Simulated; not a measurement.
La2Sb (I4/mmm), space group I4/mmm: Eliashberg function α²F against phonon energy.

Level of theory: DFT PBEsol, scalar-relativistic, plane waves, PAW; PAW set soft_1. Settings: cutoff 420 eV, 8×8×8 k-mesh, Methfessel-Paxton occupations, smearing width 0.2 eV, 12×12×12 scattering mesh, 2×2×2 q-mesh, PAW set soft 1. The program's warnings: phonon interpolation lacks quadrupole term. The resistivity is not converged: the component that moves most changes by 23 % between the two finest meshes at 300 K.

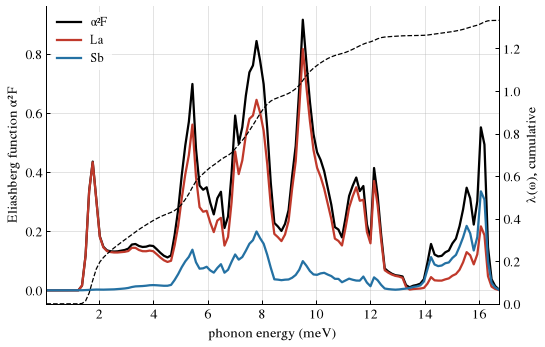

Eliashberg function α²F against phonon energy. The dashed line is the running λ.

Question: What are the main numbers here, and why do they look so?

Twice the integral of α²F/ω over this curve gives λ = 1.3, half of it from below 6.49 meV. The most distinct maxima of the Eliashberg function α²F (α²F) lie at 1.77, 5.44, 7.80, 9.51 and 16.07 meV, the highest at 9.51 meV. λ = 2∫α²F(ω)/ω dω weights soft modes most: the lower half of the spectrum holds 50 % of the area but 70 % of λ.

Cost of the run (DFPT phonons and electron-phonon coupling, PBEsol, La2Sb, 6 atoms, k-mesh 8×8×8, cutoff 420 eV, q-mesh 2×2×2, dense mesh 12×12×12): 64 min of wall time on 8 threads of Arm Neoverse V1, shared host.

[Hosts, paths, dates, database ids (printed as entryN), source tags and the programs' standing remarks are cut or masked in the printed files.]
